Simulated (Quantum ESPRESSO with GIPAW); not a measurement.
# Reading a static ¹³C powder pattern: CH₂O₂

CH₂O₂ (space group Pna2₁, No. 33). GIPAW with PBEsol, as programmed for Quantum ESPRESSO, gave the shielding tensors, after the atoms had been relaxed in the given cell. The plot shows what the C site would give in a powder that doesn't spin, from the shielding tensor alone; couplings to other nuclei are left out, and 2.2 ppm of broadening is added. No reference line is used, so all values count from the isotropic shift.

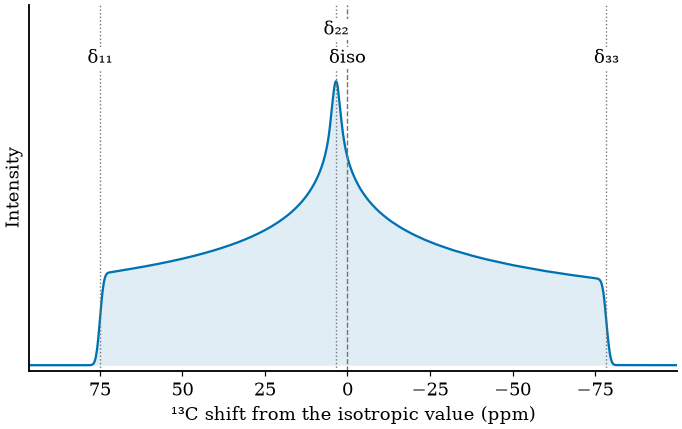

Each C atom has two O and one H at 1.11 to 1.31 Å. The pattern's two ends give δ₁₁ = 75.0 ppm and δ₃₃ = −78.5 ppm, its peak δ₂₂ = 3.5 ppm. The span is 153.5 ppm. Fast spinning at the magic angle would gather all this into one line at zero, the mean of the three. The most shielded direction (δ₃₃) stands at right angles to the plane of the three H and O neighbours. Whether CH₂O₂ takes this structure at room conditions isn't tested here.

Unless a measurement is named, the values are calculated.

Wall times in the study that this comes from, which may hold more runs than are used here (PBEsol, H2CO2, 20 atoms, k-mesh 2×5×3, cutoff 55 Ry), all on 4 MPI ranks of Arm Neoverse V2, shared host:

| program | run | wall time |
| --- | --- | --- |
| Quantum ESPRESSO's pw.x | SCF | 2.9 min |
| Quantum ESPRESSO's gipaw.x | NMR shieldings | 11 min |

Each time is that of one step. Some steps read the files of earlier runs, which need not all be listed here.

[This study's Quantum ESPRESSO runs used a patched development version (8.0dev).]
